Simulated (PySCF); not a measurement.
## Run report: C$_{2}$F$_{3}$ (charge −1), single-point calculation

The run: single-point calculation of C$_{2}$F$_{3}$, charge −1. Method and program: B3LYP/aug-cc-pVDZ, RKS (PySCF 2.14.0).

The geometry is that of the parent species in another charge or spin state. The geometry comes from this level: PBE0-D4/def2-TZVP.

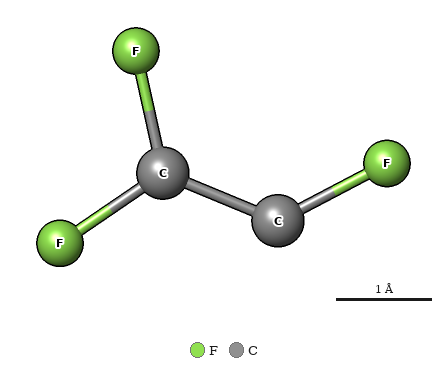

Figure 1. The structure as given in the input (ball-and-stick view, seen at a tilt).

The input (input.py)
```python
from pyscf import gto, dft

mol = gto.M(
    atom='''
F      1.091733    -1.952975     2.855527
C      0.957978     0.073397     1.484796
C     -0.239050     0.468388    -0.648554
F     -1.603659    -1.229210    -1.853198
F     -0.207001     2.640401    -1.838552
''',
    charge=-1,
    spin=0,
    max_memory=1860,
    unit='bohr',
    verbose=4,
    basis='aug-cc-pvdz',
)

mf = dft.RKS(mol)
mf.xc = 'b3lyp'
mf.conv_tol = 1e-10
mf.grids.level = 5
mf.kernel()
if not mf.converged:
    mf = mf.newton().run(mf.mo_coeff, mf.mo_occ)

e_final = mf.e_tot
print(f'total energy: {e_final:.8f} hartree')
```

Run on 1 thread of Intel Xeon @ 2.50GHz (Skylake/Cascade Lake), 189 GiB of memory available, shared host.

Run as:
```bash
OMP_NUM_THREADS=1 python input.py
```

Output
```
PySCF version 2.14.0

[INPUT] num. atoms = 5
[INPUT] num. electrons = 40
[INPUT] charge = -1
[INPUT] spin (= nelec alpha-beta = 2S) = 0
[INPUT] symmetry False subgroup None
[INPUT] Mole.unit = bohr
[INPUT] Symbol           X                Y                Z      unit          X                Y                Z       unit  Magmom
[INPUT]  1 F      0.577720224009  -1.033469863496   1.511079813567 AA    1.091733000000  -1.952975000000   2.855527000000 Bohr   0.0
[INPUT]  2 C      0.506940126163   0.038840019750   0.785720206065 AA    0.957978000000   0.073397000000   1.484796000000 Bohr   0.0
[INPUT]  3 C     -0.126499812270   0.247860255468  -0.343199996851 AA   -0.239050000000   0.468388000000  -0.648554000000 Bohr   0.0
[INPUT]  4 F     -0.848619796887  -0.650469919435  -0.980670148923 AA   -1.603659000000  -1.229210000000  -1.853198000000 Bohr   0.0
[INPUT]  5 F     -0.109540211838   1.397240036890  -0.972919819491 AA   -0.207001000000   2.640401000000  -1.838552000000 Bohr   0.0

nuclear repulsion = 163.403950039739
number of shells = 40
number of NR pGTOs = 175
number of NR cGTOs = 115
basis = aug-cc-pvdz
ecp = {}

******** <class 'pyscf.dft.rks.RKS'> ********
method = RKS
initial guess = minao
damping factor = 0
level_shift factor = 0
DIIS = <class 'pyscf.scf.diis.CDIIS'>
diis_start_cycle = 1
diis_space = 8
diis_damp = 0
SCF conv_tol = 1e-10
SCF conv_tol_grad = None
SCF max_cycles = 50
direct_scf = True
direct_scf_tol = 1e-13
XC library pyscf.dft.libxc version 7.0.0
    S. Lehtola, C. Steigemann, M. J.T. Oliveira, and M. A.L. Marques.,  SoftwareX 7, 1–5 (2018)
XC functionals = b3lyp
    P. J. Stephens, F. J. Devlin, C. F. Chabalowski, and M. J. Frisch.,  J. Phys. Chem. 98, 11623 (1994)
radial grids:
    Treutler-Ahlrichs [JCP 102, 346 (1995); DOI:10.1063/1.469408] (M4) radial grids

becke partition: Becke, JCP 88, 2547 (1988); DOI:10.1063/1.454033
pruning grids: <function nwchem_prune>
grids dens level: 5
symmetrized grids: False
atomic radii adjust function: <function treutler_atomic_radii_adjust>
small_rho_cutoff = 0
Set gradient conv threshold to 1e-05
Initial guess from minao.
tot grids = 217592
init E= -376.503846846501
  HOMO = -0.224292463973724  LUMO = -0.00919181073445952  gap/eV = 5.85319
cycle= 1 E= -375.594386669581  delta_E= 0.909  |g|= 0.693  |ddm|= 3.07
  HOMO = 0.134583076010096  LUMO = 0.15297679138113  gap/eV = 0.50052
cycle= 2 E= -375.414920660391  delta_E= 0.179  |g|= 1.12  |ddm|= 22.5
  HOMO = 0.0233948593167286  LUMO = 0.152310112854616  gap/eV = 3.50796
cycle= 3 E= -375.688900694373  delta_E= -0.274  |g|= 0.189  |ddm|= 22.4
  HOMO = 0.0377992948230403  LUMO = 0.149343365086606  gap/eV = 3.03527
cycle= 4 E= -375.696168939343  delta_E= -0.00727  |g|= 0.0684  |ddm|= 0.32
  HOMO = 0.0332324315482735  LUMO = 0.151050421730857  gap/eV = 3.20599
cycle= 5 E= -375.697062764067  delta_E= -0.000894  |g|= 0.00992  |ddm|= 0.171
  HOMO = 0.0339199605067693  LUMO = 0.151130963373824  gap/eV = 3.18947
cycle= 6 E= -375.697073513429  delta_E= -1.07e-05  |g|= 0.00644  |ddm|= 0.018
  HOMO = 0.0332939427449199  LUMO = 0.151107214169118  gap/eV = 3.20586
cycle= 7 E= -375.697081929632  delta_E= -8.42e-06  |g|= 0.000873  |ddm|= 0.0175
  HOMO = 0.0330959285298125  LUMO = 0.151089633298095  gap/eV = 3.21077
cycle= 8 E= -375.697082116552  delta_E= -1.87e-07  |g|= 0.000288  |ddm|= 0.00574
  HOMO = 0.0331165912065403  LUMO = 0.151094094530959  gap/eV = 3.21033
cycle= 9 E= -375.697082132392  delta_E= -1.58e-08  |g|= 0.000103  |ddm|= 0.000685
  HOMO = 0.0331012248174112  LUMO = 0.151092459965405  gap/eV = 3.21071
cycle= 10 E= -375.697082134978  delta_E= -2.59e-09  |g|= 2.99e-05  |ddm|= 0.000403
  HOMO = 0.0331010514961916  LUMO = 0.151092953584982  gap/eV = 3.21072
cycle= 11 E= -375.697082135113  delta_E= -1.35e-10  |g|= 1.17e-05  |ddm|= 6.8e-05
  HOMO = 0.0331027765610354  LUMO = 0.151093407417576  gap/eV = 3.21069
cycle= 12 E= -375.697082135141  delta_E= -2.86e-11  |g|= 1.88e-06  |ddm|= 5.04e-05
  HOMO = 0.0331022753028041  LUMO = 0.151093508739307  gap/eV = 3.21071
```

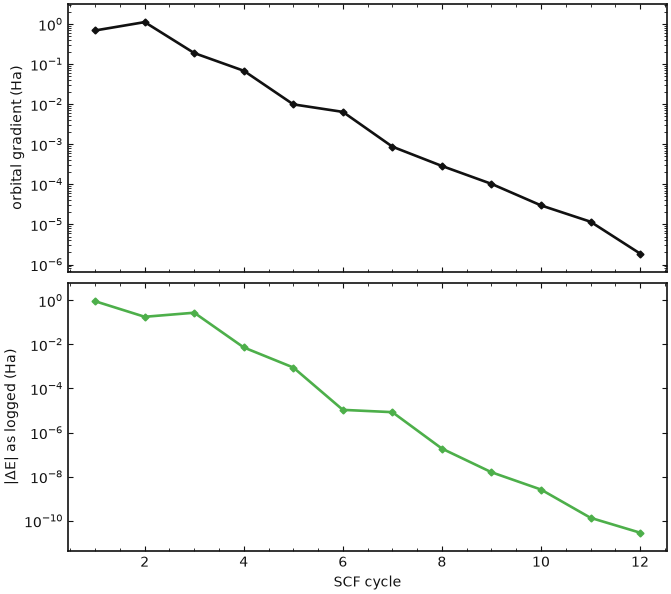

Figure 2. Convergence of the self-consistent field: orbital gradient and size of the energy change against the SCF cycle. The residual falls almost steadily, with no more than small rises.

```
Extra cycle  E= -375.69708213514  delta_E= 9.09e-13  |g|= 2.89e-06  |ddm|= 1.07e-05
converged SCF energy = -375.69708213514
total energy: -375.69708214 hartree
```

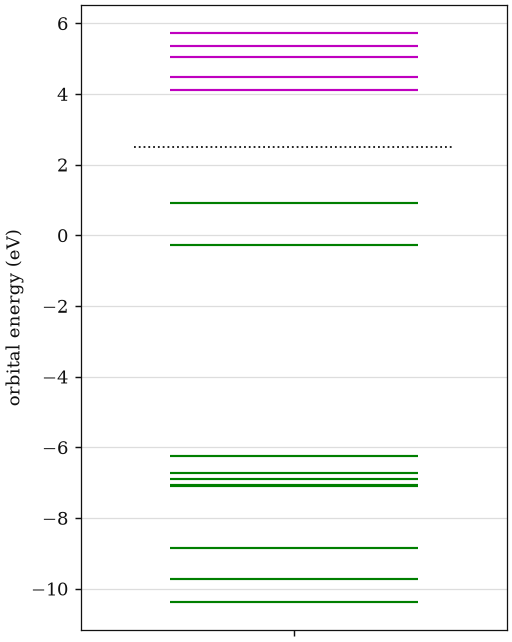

Figure 3. Orbital energies near the frontier; the dotted line parts filled from empty levels, and levels within 0.02 eV of each other stand side by side. Highest filled 0.90 eV, lowest empty 4.11 eV, 3.21 eV apart.

Summary

```csv
quantity,value
outcome,converged
total energy,−375.697082 hartree
basis functions,115
HOMO,0.90 eV
LUMO,4.11 eV
wall time,70 s
peak memory,0.61 GiB
```

Further notes kept with the run: dipole of an ion depends on the origin.
